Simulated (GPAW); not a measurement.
## ZrSe2 (P-3m1): changed settings of a GW run in GPAW

Aim: change inputs of a GW run on ZrSe2 (P-3m1) and see what moves.

Calculated with GPAW 26.7.0; LDA and many-body steps on it, plane waves.

The database entry behind the starting cell differs from later determinations by our own check (c about 0.8 % long), so it need not match the best structure at ambient conditions.

## (1) The starting structure

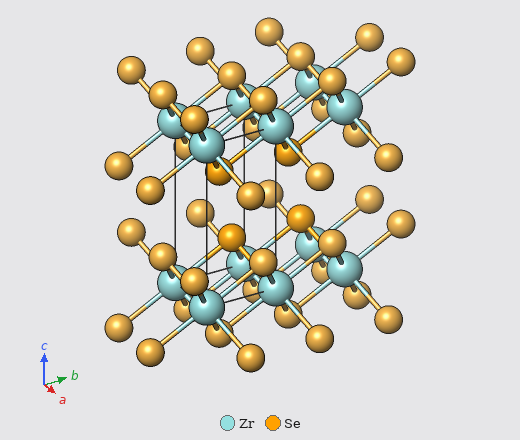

Start, viewed slightly off an axis; zirconium light teal, selenium orange. 1×2×1 cells are drawn. Some periodic images of atoms are drawn too.

Coordinates:

```xyz
3
Lattice="3.7980 0.0000 0.0000 -1.8990 3.2892 0.0000 0.0000 0.0000 6.1920" Properties=species:S:1:pos:R:3 pbc="T T T"
Zr    0.0000    0.0000    0.0000
Se    0.0000    2.1928    1.5480
Se    1.8990    1.0964    4.6440
```

The cell and positions come from the Crystallography Open Database and are kept as given unless a step says otherwise.

## (2) Base

This step: GPAW 26.7.0; G0W0 on LDA, plane waves, PAW.

G0W0 replaces the xc potential by the self-energy, built once from these orbitals. Only a window of levels is corrected, while the sums run over the empty bands that the input names.

The input, run.py:

```python
import json
import numpy as np
from gpaw.mpi import world
from gpaw.response.g0w0 import G0W0

gw = G0W0('full.gpw',
    filename='gw',
    kpts=[0, 23],
    bands=(10, 14),
    ecut=60,
    nbands=81,
    integrate_gamma='WS',
    ppa=True)
gw.calculate()
res = {mode: {k: v for k, v in r.items() if k != 'sigma_eskwn'}
       for mode, r in gw.all_results.items()}

if world.rank == 0:
    with open('result.json', 'w') as f:
        json.dump(res, f, default=lambda x: x.tolist())
```

The run is started by

```sh
$ mpirun -n 4 gpaw python run.py
```

Numbers of over 12 decimals in the logs are rounded to 6 here.

Output:

```text
Using integrator: PointIntegrator
FrequencyGridDescriptor(from 0.000+0.000j to 0.000+27.211j eV, 2 points)
Nonperiodic BCs:  [False False False]
Using integrator: PointIntegrator
FrequencyGridDescriptor(from 0.000+0.000j to 0.000+27.211j eV, 2 points)
Nonperiodic BCs:  [False False False]
  ___  _ _ _
 |   || | | |
 | | || | | |
 |__ ||_____|
 |___|

BZ k-points: Symmetries present (total): 12

  [... matrices ...]
144 k-points: 6 x 6 x 4 Monkhorst-Pack grid + [1/12,1/12,1/8]
24 k-points in the irreducible part of the Brillouin zone
       k-points in crystal coordinates                weights
   0:     0.00000000    0.00000000    0.00000000          1/144
   1:     0.00000000    0.00000000    0.25000000          2/144
   2:     0.00000000    0.00000000    0.50000000          1/144
   3:     0.16666667    0.00000000   -0.25000000          6/144
   4:     0.16666667    0.00000000    0.00000000          6/144
   5:     0.16666667    0.00000000    0.25000000          6/144
   6:     0.16666667    0.00000000    0.50000000          6/144
   7:     0.33333333   -0.16666667    0.00000000          6/144
   8:     0.33333333   -0.16666667    0.25000000         12/144
   9:     0.33333333   -0.16666667    0.50000000          6/144
          ...
  23:     0.50000000    0.50000000    0.50000000          3/144

Distributing spins, k-points and bands (1 x 2 x 4) over 4 processes
Number of blocks: 1

Quasi particle states:
k-points (IBZ indices): [0, 23]
Band range: (10, 14)
  [... matrices ...]
Computational parameters:
Plane wave cut-off: 60 eV
Number of bands: 81
Coulomb cutoff: None
Broadening: 0.1 eV

fxc modes: GW
Kernel: RPA
Using Godby-Needs plasmon-pole approximation:
  Fitting energy: i*E0, E0 = 1.000 Hartree
Summing all q:

Calculating screened Coulomb potential
No Coulomb truncation
FrequencyGridDescriptor(from 0.000+0.000j to 0.000+27.211j eV, 2 points)
Removing empty qpoint cache files...

Calculating chi0 body with:
    Ground state adapter containing:
    Number of spins: 1
    Number of kpoints: 144
    Number of irreducible kpoints: 24
    Number of completely occupied states: 12
    Number of partially occupied states: 12
    Occupied states memory: 2.34375 M / cpu

    Linear response parametrization:
    q_c: [1.3877787807814457e-17, 1.3877787807814457e-17, 0.0]
    Number of frequency points: 2
    Planewave cutoff: 60.0
    Number of bands: 81
    Number of planewaves: 97
    Broadening (eta): 1e-06
    comm.size: 4
    kncomm.size: 4
    blockcomm.size: 1

    Memory estimate of potentially large arrays:
        chi0_wGG: 0.287140 M / cpu
Integrating chi0 body.

Symmetries of q_c:
    Direct symmetries (Uq -> q): 12
    Indirect symmetries (TUq -> q): 0
In total 12 allowed symmetries.

  [... matrices ...]
24 groups of equivalent kpoints. 83.333333% reduction.

Integral kind: response function
Integrating chi0 head and wings.

Symmetries of q_c:
    Direct symmetries (Uq -> q): 12
    Indirect symmetries (TUq -> q): 0
In total 12 allowed symmetries.

  [... matrices ...]
24 groups of equivalent kpoints. 83.333333% reduction.

Integral kind: response function wings

Calculating chi0 body with:
    Ground state adapter containing:
    Number of spins: 1
    Number of kpoints: 144
    Number of irreducible kpoints: 24
    Number of completely occupied states: 12
    Number of partially occupied states: 12
[... the further q-points ...]

Results:
f:      Occupation numbers
eps:     KS-eigenvalues [eV]
vxc:     KS vxc [eV]
exx:     Exact exchange [eV]
sigma:   Self-energies [eV]
dsigma:  Self-energy derivatives
Z:       Renormalization factors
qp:      QP-energies [eV]

k-point 0 (0): (0.000, 0.000, 0.000)                GW
band       f     eps     vxc     exx   sigma  dsigma       Z      qp
                                                                   GW
  10   1.000   5.303 -16.066 -17.461   1.680  -0.268   0.788   5.528
  11   1.000   5.353 -15.796 -17.313   1.785  -0.270   0.787   5.564
  12   0.000   6.321 -16.225 -10.600  -4.126  -0.281   0.781   7.490
  13   0.000   6.321 -16.225 -10.600  -4.127  -0.281   0.781   7.490

k-point 1 (23): (0.500, 0.500, 0.500)                GW
band       f     eps     vxc     exx   sigma  dsigma       Z      qp
                                                                   GW
  10   1.000   4.305 -15.476 -17.514   2.126  -0.276   0.784   4.374
  11   1.000   4.380 -15.356 -17.366   2.112  -0.279   0.782   4.460
  12   0.000   5.639 -14.785  -9.973  -3.618  -0.272   0.786   6.578
  13   0.000   7.775 -17.949 -10.989  -5.099  -0.296   0.772   9.211
```

Run time: 60 s. Hardware: 4 MPI ranks of Intel Xeon 6975P-C (Granite Rapids), shared host; peak memory 1.6 GiB.

Numbers from this step:

| Item | Value |
| --- | --- |
| G0W0 gap on the points computed | 1.015 eV |
| least direct G0W0 gap on the computed points | 1.926 eV |
| Z at the valence top | 0.7873 |
| Z at the conduction bottom | 0.7864 |
| starting gap on the mesh | 0.2860 eV |
| k of the valence top | 0, 0, 0 |
| k of the conduction bottom | 0.5, 0.5, 0.5 |

The gap on the mesh goes from 0.29 eV to 1.01 eV, a correction of +0.73 eV.

## (3) Fit frequency of the plasmon pole

Changes to run.py since step 2:

```diff
@@ -9,6 +9,7 @@
     bands=(10, 14),
-    ecut=60,
-    nbands=81,
+    ecut=80,
+    nbands=125,
     integrate_gamma='WS',
-    ppa=True)
+    ppa=True,
+    E0=10.0)
 gw.calculate()
```

The run is started by

```sh
$ mpirun -n 4 gpaw python run.py
```

Output:

```text
Using integrator: PointIntegrator
FrequencyGridDescriptor(from 0.000+0.000j to 0.000+10.000j eV, 2 points)
Nonperiodic BCs:  [False False False]
Using integrator: PointIntegrator
FrequencyGridDescriptor(from 0.000+0.000j to 0.000+10.000j eV, 2 points)
Nonperiodic BCs:  [False False False]
  ___  _ _ _
 |   || | | |
 | | || | | |
 |__ ||_____|
 |___|

BZ k-points: Symmetries present (total): 12

  [... matrices ...]
144 k-points: 6 x 6 x 4 Monkhorst-Pack grid + [1/12,1/12,1/8]
24 k-points in the irreducible part of the Brillouin zone
       k-points in crystal coordinates                weights
   0:     0.00000000    0.00000000    0.00000000          1/144
   1:     0.00000000    0.00000000    0.25000000          2/144
   2:     0.00000000    0.00000000    0.50000000          1/144
[...]
9:     0.33333333   -0.16666667    0.50000000          6/144
          ...
  23:     0.50000000    0.50000000    0.50000000          3/144

Distributing spins, k-points and bands (1 x 2 x 4) over 4 processes
Number of blocks: 1

Quasi particle states:
k-points (IBZ indices): [0, 23]
Band range: (10, 14)
  [... matrices ...]
Computational parameters:
Plane wave cut-off: 80 eV
Number of bands: 125
Coulomb cutoff: None
Broadening: 0.1 eV

fxc modes: GW
Kernel: RPA
Using Godby-Needs plasmon-pole approximation:
  Fitting energy: i*E0, E0 = 0.367 Hartree
Summing all q:

Calculating screened Coulomb potential
No Coulomb truncation
FrequencyGridDescriptor(from 0.000+0.000j to 0.000+10.000j eV, 2 points)
Removing empty qpoint cache files...

Calculating chi0 body with:
    Ground state adapter containing:
    Number of spins: 1
    Number of kpoints: 144
    Number of irreducible kpoints: 24
    Number of completely occupied states: 12
[...]
q_c: [1.3877787807814457e-17, 1.3877787807814457e-17, 0.0]
    Number of frequency points: 2
    Planewave cutoff: 80.0
    Number of bands: 125
    Number of planewaves: 135
    Broadening (eta): 1e-06
    comm.size: 4
    kncomm.size: 4
    blockcomm.size: 1

    Memory estimate of potentially large arrays:
        chi0_wGG: 0.556183 M / cpu
Integrating chi0 body.

Symmetries of q_c:
    Direct symmetries (Uq -> q): 12
    Indirect symmetries (TUq -> q): 0
In total 12 allowed symmetries.

  [... matrices ...]
24 groups of equivalent kpoints. 83.333333% reduction.

Integral kind: response function
Integrating chi0 head and wings.

Symmetries of q_c:
    Direct symmetries (Uq -> q): 12
    Indirect symmetries (TUq -> q): 0
In total 12 allowed symmetries.

  [... matrices ...]
24 groups of equivalent kpoints. 83.333333% reduction.

Integral kind: response function wings

Calculating chi0 body with:
    Ground state adapter containing:
    Number of spins: 1
    Number of kpoints: 144
    Number of irreducible kpoints: 24
    Number of completely occupied states: 12
    Number of partially occupied states: 12
[... the further q-points ...]

Results:
f:      Occupation numbers
eps:     KS-eigenvalues [eV]
vxc:     KS vxc [eV]
exx:     Exact exchange [eV]
sigma:   Self-energies [eV]
dsigma:  Self-energy derivatives
Z:       Renormalization factors
qp:      QP-energies [eV]

k-point 0 (0): (0.000, 0.000, 0.000)                GW
band       f     eps     vxc     exx   sigma  dsigma       Z      qp
                                                                   GW
  10   1.000   5.303 -16.066 -17.461   1.579  -0.320   0.757   5.442
  11   1.000   5.353 -15.796 -17.313   1.688  -0.326   0.754   5.482
  12   0.000   6.321 -16.225 -10.600  -4.162  -0.343   0.745   7.410
[...]
k-point 1 (23): (0.500, 0.500, 0.500)                GW
band       f     eps     vxc     exx   sigma  dsigma       Z      qp
                                                                   GW
[...]
12   0.000   5.639 -14.785  -9.973  -3.614  -0.327   0.754   6.542
  13   0.000   7.775 -17.949 -10.989  -5.223  -0.385   0.722   9.029
```

Wall time 92 s (4 MPI ranks); peak memory 1.4 GiB.

Numbers from this step:

```yaml
g0w0_gap_on_the_points_computed: 1.061 eV
least_direct_g0w0_gap_on_the_computed_points: 1.928 eV
z_at_the_valence_top: 0.7540
z_at_the_conduction_bottom: 0.7538
starting_gap_on_the_mesh: 0.2860 eV
k_of_the_valence_top: 0, 0, 0
k_of_the_conduction_bottom: 0.5, 0.5, 0.5
```

Against G0W0 in GPAW (6×6×4 mesh, 81 bands, screening to 60 eV, Godby-Needs plasmon pole), the gap moves by +0.046 eV.

## (4) Bands and relbands together

Changes to run.py since step 3:

```diff
@@ -13,3 +13,3 @@
     ppa=True,
-    E0=10.0)
+    relbands=(-1, 1))
 gw.calculate()
```

The run is started by

```sh
$ mpirun -n 4 gpaw python run.py
```

Output:

```text
Using integrator: PointIntegrator
FrequencyGridDescriptor(from 0.000+0.000j to 0.000+27.211j eV, 2 points)
Nonperiodic BCs:  [False False False]
Using integrator: PointIntegrator
FrequencyGridDescriptor(from 0.000+0.000j to 0.000+27.211j eV, 2 points)
Nonperiodic BCs:  [False False False]

--- the script ended with ---
ValueError: Use bands or relbands!
```

Elapsed: 12 s, on 4 MPI ranks; peak memory 0.62 GiB.

The run stopped with an error after 12 s.

The program's words: ValueError: Use bands or relbands!

The fault put into this input: bands and relbands together.

## (5) The runs together

Times are wall times on 4 MPI ranks of Intel Xeon 6975P-C (Granite Rapids), shared host, good to a factor of about two.

| run | mesh | bands | screening cutoff (eV) | DFT gap (eV) | gap on the mesh (eV) | direct (eV) | time |
| --- | --- | --- | --- | --- | --- | --- | --- |
| base | 6×6×4 | 81 | 60 | 0.286 | 1.015 | 1.926 | 60 s |
| fit frequency of the plasmon pole | 6×6×4 | 125 | 80 | 0.286 | 1.061 | 1.928 | 92 s |

## (6) Outcome

| Quantity | Value |
| --- | --- |
| base | 1.015 eV |
| fit frequency of the plasmon pole | 1.061 eV |
| known limits | not at the basis limit; no spin-orbit coupling; coarse k mesh |

Fit frequency of the plasmon pole: +0.046 eV against base (keys changed: ecut_chi, nbands and E0; the shift is their joint effect). Bands and cutoff are finite, so the gap is not at the basis limit. The miss can reach some tenths of an eV and take either sign; the mesh is an error of its own. These stock PAW sets were not made for GW; the filled d or f shell of Se lies in the frozen core, which bears on start and correction. In the G0W0 runs levels were corrected at 2 k points alone, so a gap called «on the mesh» is the least over those, and an edge elsewhere would be missed. The 6×6×4 mesh is coarse for this cell, which bears on the long-range parts of exchange and screening. The many-body steps are scalar-relativistic: spin-orbit coupling is not in them.

[Paths, hosts, dates, memory and timing lines, banners, echoed tables and standing remarks are left out of the program output.]

[Logs are printed without paths, hosts, clocks, repeated set-up lines and the standing remarks that a program may print on its own settings, such as how far it seeks lower states.]

[Runs of the session that timed out or met a known fault of the program may be left out.]

[Hosts, paths, dates, database ids (printed as entryN), source tags and the programs' standing remarks are cut or masked in the printed files.]
